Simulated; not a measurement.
**SiO+ (doublet): correlated methods under varied settings**

Aim: run SiO+ (doublet) at one geometry under a spread of methods, basis sets, frozen cores, active spaces and options, and see what each costs and gives.

Method: the settings change from run to run; program: unnamed code, Gaussian basis.

**1. The geometry**

The geometry is a PBE0/def2-TZVP stationary point (not a proven minimum) of the parent state, kept for this charge and spin.

2 atoms, charge 1, spin multiplicity 2.

Atoms are counted from 1 here; the program's logs count them from 0.

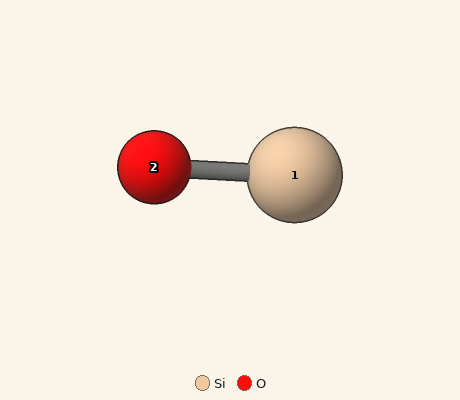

The geometry (silicon light orange, oxygen red); atoms are numbered from 1 in the order of the file.

**2. CASSCF(5,3)/6-31G***

in.yaml reads:

```yaml
crystal:
  periodic: [false, false, false]
  atoms:
    - {symbol: Si, position_ang: [0.000000, 0.000000, 0.000000]}
    - {symbol: O, position_ang: [0.000000, 0.000000, 1.508831]}
basis:
  gaussian: {orbitals: "6-31G*"}
total_charge: 1
magnetization: {spin_polarized: false, initial_magnetization: 1}
hamiltonian: {pseudopotentials: {relativity: none}}
correlation: {active_space: {window: {electrons: 5, orbitals: 3}, states: [{multiplicity: 2, weights: [1, 1]}]}}
accuracy: high
output: {forces: true}
```

Started as:

```console
$ dft run in.yaml --threads 1 --pin off --events-out ev --progress --plain --max-ram 2176MiB
```

The log of the run:

```text
Functional definition: HF
  name "HF"
  cite "Fock, Z. Phys. 61, 126 (1930) doi:10.1007/BF01340294"
  parent pbe
  exchange = exact_x
  correlation = 0
571 factors; integrals over basis functions are off by at most 3.0e-9 eV
mean field evaluation 1: about -9873.0314 eV, gradient 8.0e1 eV
mean field evaluation 2: about -9873.0662 eV, gradient 7.9e1 eV
mean field evaluation 4: about -9887.0151 eV, gradient 1.6e1 eV
mean field evaluation 8: about -9887.8198 eV, gradient 1.4e0 eV
mean field evaluation 16: about -9888.2447 eV, gradient 3.7e-4 eV
mean field evaluation 32: about -9888.8642 eV, gradient 4.5e-3 eV
mean field evaluation 64: about -9887.8870 eV, gradient 9.2e-1 eV
mean field evaluation 96: about -9888.2447 eV, gradient 2.3e-4 eV
mean field evaluation 128: about -9888.8642 eV, gradient 9.4e-4 eV
mean field evaluation 160: about -9888.8593 eV, gradient 8.1e-1 eV
mean field evaluation 192: about -9884.3423 eV, gradient 2.4e1 eV
mean field evaluation 224: about -9878.9167 eV, gradient 3.4e-1 eV
mean field evaluation 256: about -9887.5741 eV, gradient 5.2e0 eV
mean field -9888.86423183 eV, -363.4090576069 hartree, gradient 2.4e-8 eV, S^2 0.750000; 13 other end points of the search recorded, 0 dependent functions left out
reference -9888.86423183 eV, -363.4090576069 hartree; 11, 10 occupied and 23, 24 virtual orbitals, 571 factors
state -9888.82911535 eV, -363.4077671001 hartree
state -9888.82911535 eV, -363.4077671001 hartree
the calculation of the forces begins
Total energy: -9888.82911535 eV, -363.4077671001 hartree
Atom 0 at     0.000000     0.000000     0.000000 Å, force     0.000000    -0.000000    -6.485555 eV/Å
Atom 1 at     0.000000     0.000000     1.508831 Å, force    -0.000000     0.000000     6.485555 eV/Å
Dipole moment:    -0.000000     0.000000    -0.534854 e Å
```

It took 1.7 s on 1 thread of Intel Xeon Platinum 8488C, shared host.

From the report: 3 determinants; active occupations (of the averaged states) 2.00, 1.50, 1.50.

**3. CCSD(T) on ROHF/cc-pVDZ**

in.yaml reads:

```yaml
crystal:
  periodic: [false, false, false]
  atoms:
    - {symbol: Si, position_ang: [0.000000, 0.000000, 0.000000]}
    - {symbol: O, position_ang: [0.000000, 0.000000, 1.508831]}
basis:
  gaussian: {orbitals: cc-pVDZ}
total_charge: 1
magnetization: {spin_polarized: false, initial_magnetization: 1}
correlation: {method: ccsd_t, electrons: outside_noble_gas}
scf: {lower_state_search: off}
output: {forces: true}
```

Launched as before.

The log of the run (excerpt; [...] marks lines left out):

```text
Functional definition: HF
  name "HF"
  cite "Fock, Z. Phys. 61, 126 (1930) doi:10.1007/BF01340294"
  parent pbe
[...]
314 factors; integrals over basis functions are off by at most 4.4e-4 eV
[...]
mean field -9889.11512720 eV, -363.4182778416 hartree, gradient 9.5e-7 eV, S^2 0.750000; 1 other end points of the search recorded, 0 dependent functions left out
6 core orbitals not correlated: weight in the atoms' cores, before any rotation towards them, 1.000 or more for the frozen orbitals, at most 0.000 for the correlated occupied ones
reference -9889.11512720 eV, -363.4182778416 hartree; 5, 4 occupied and 21, 22 virtual orbitals, 314 factors
second order -5.24495107 eV of doubles, -0.06409954 eV of singles
cycle   1  -5.72223568 eV  change   -4.1e-1 eV  update   7.7e-2
[...]
cycle  16  -6.00957376 eV  change   -1.8e-8 eV  update   1.1e-7
perturbative correction -0.13654401 eV, -0.0050178997 hartree
[...]
Total energy: -9895.26124497 eV, -363.6441435035 hartree
Atom 0 at     0.000000     0.000000     0.000000 Å, force    -0.000000     0.000000    -8.964709 eV/Å
Atom 1 at     0.000000     0.000000     1.508831 Å, force     0.000000    -0.000000     8.964709 eV/Å
Dipole moment:    -0.000000     0.000000    -0.483119 e Å
Checks for a lower state left out: starts, cluster_reference, orbital_swaps, neighbouring_geometries, increment
```

Wall time 0.93 s (1 thread of Intel Xeon Platinum 8488C, shared host).

From the report: correlation -6.1461 eV; T1 0.021; largest double amplitude 0.10.

**4. NEVPT4(SD)(9,5)/6-31G***

in.yaml reads:

```yaml
crystal:
  periodic: [false, false, false]
  atoms:
    - {symbol: Si, position_ang: [0.000000, 0.000000, 0.000000]}
    - {symbol: O, position_ang: [0.000000, 0.000000, 1.508831]}
basis:
  gaussian: {orbitals: "6-31G*"}
total_charge: 1
magnetization: {spin_polarized: false, initial_magnetization: 1}
correlation: {method: fic_nevpt4_sd, electrons: outside_noble_gas, active_space: {window: {electrons: 9, orbitals: 5}, states: [{multiplicity: 2, weights: [0.5, 1]}]}}
accuracy: high
```

Launched as before.

The log of the run (excerpt; [...] marks lines left out):

```text
Functional definition: HF
  name "HF"
  cite "Fock, Z. Phys. 61, 126 (1930) doi:10.1007/BF01340294"
  parent pbe
[...]
571 factors; integrals over basis functions are off by at most 3.0e-9 eV
[...]
mean field -9888.86423183 eV, -363.4090576069 hartree, gradient 1.7e-8 eV, S^2 0.750000; 13 other end points of the search recorded, 0 dependent functions left out
reference -9888.86423183 eV, -363.4090576069 hartree; 11, 10 occupied and 23, 24 virtual orbitals, 571 factors
state -9888.82911535 eV, -363.4077670999 hartree
state -9888.82911535 eV, -363.4077670999 hartree
state -9888.82911535 eV, -363.4077670999 hartree; corrected -9894.54551829 eV, -363.6178410332 hartree
state -9888.82911535 eV, -363.4077670999 hartree; corrected -9894.54551829 eV, -363.6178410332 hartree
an earlier search ended where averaged states of different weights were degenerate, so these states were given the mean of their weights and the orbitals were optimised with it
Total energy: -9894.54551829 eV, -363.6178410332 hartree
```

Wall time 1.6 s (1 thread of Intel Xeon Platinum 8488C, shared host).

From the report: 1 determinant; active occupations (of the averaged states) 2.00, 2.00, 2.00, 1.50, 1.50.

**5. All runs side by side**

| level | correlated | functions | energy (eV) | time |
| --- | --- | --- | --- | --- |
| CASSCF(5,3)/6-31G* (mean of several states) |  | 34 | -9888.8291 | 1.7 s |
| CCSD(T) on ROHF/cc-pVDZ | outside noble gas | 32 | -9895.2612 | 0.93 s |
| NEVPT4(SD)(9,5)/6-31G* (mean of several states) | outside noble gas | 34 | -9894.5455 | 1.6 s |

**6. Results**

| quantity | value |
| --- | --- |
| runs | 3 |
| quickest | CCSD(T) on ROHF/cc-pVDZ, 0.93 s |
| slowest | CASSCF(5,3)/6-31G* (mean of several states), 1.7 s |

In words: Total energies in different bases, with other cores or another treatment of relativity can't be set against each other. The times lie within a factor of two.
